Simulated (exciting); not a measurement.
# The As K edge of NaAsF₆, electron and core hole interacting

NaAsF₆ in the trigonal space group R3̄; a = 5.097 Å and c = 14.122 Å. The absorbing As atom has six F at 1.74 Å as nearest neighbours. The As K edge comes from the Bethe–Salpeter equation on LDA bands in exciting, an all-electron program, with 36 empty bands on 3 × 3 × 3 k-points and a Lorentzian half width of 1.07 eV. One curve leaves out the interaction between the excited electron and the core hole.

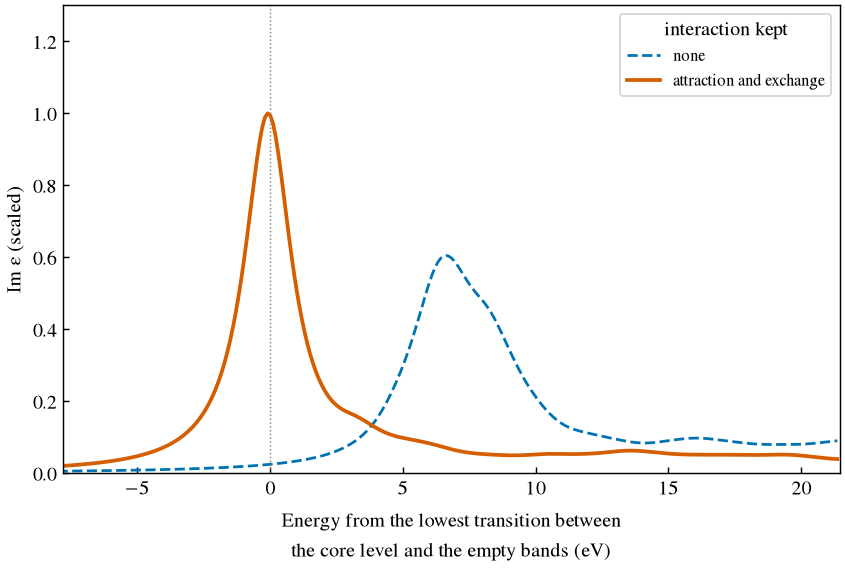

In the range drawn the curve without any interaction is highest at 6.6 eV, the one with the full interaction at −0.1 eV. Of the absorption drawn, the part below 3 eV rises from 6 to 71 %: the attraction between the electron and the hole moves weight down. The first bright line lies within 0.1 eV of the plot's zero. On 27 k-points such energies aren't converged. Leaving out the exchange part of the interaction changes the curve by at most 1 % of its height. With 27 k-points the small features at higher energy aren't all real. Absolute edge energies aren't given, since Kohn–Sham levels miss them by far. The run says nothing on whether this crystal structure is the stable one.

Unless a measurement is named, the values are calculated.

Wall times in the study that this comes from, which may hold more runs than are used here (exciting, LDA, LAPW, NaAsF6, 8 atoms, k-mesh 3×3×3), on shared hosts:

| run | empty bands | hardware | runs | wall time |
| --- | --- | --- | --- | --- |
| SCF | – | 4 MPI ranks of Intel Xeon at 2.70GHz | 2 | 2.3 to 3.5 min each |
| core-level BSE | 36 | 4 MPI ranks of Intel Xeon at 2.70GHz | 1 | 38 min |
| independent-particle core spectrum, from stored matrix elements | 36 | 4 threads of Intel Xeon at 2.70GHz | 1 | 3 s |
| core-level BSE without exchange, from stored matrix elements | 36 | 4 threads of Intel Xeon at 2.70GHz | 1 | 9 s |

Each time is that of one step. Some steps read the files of earlier runs, which need not all be listed here.
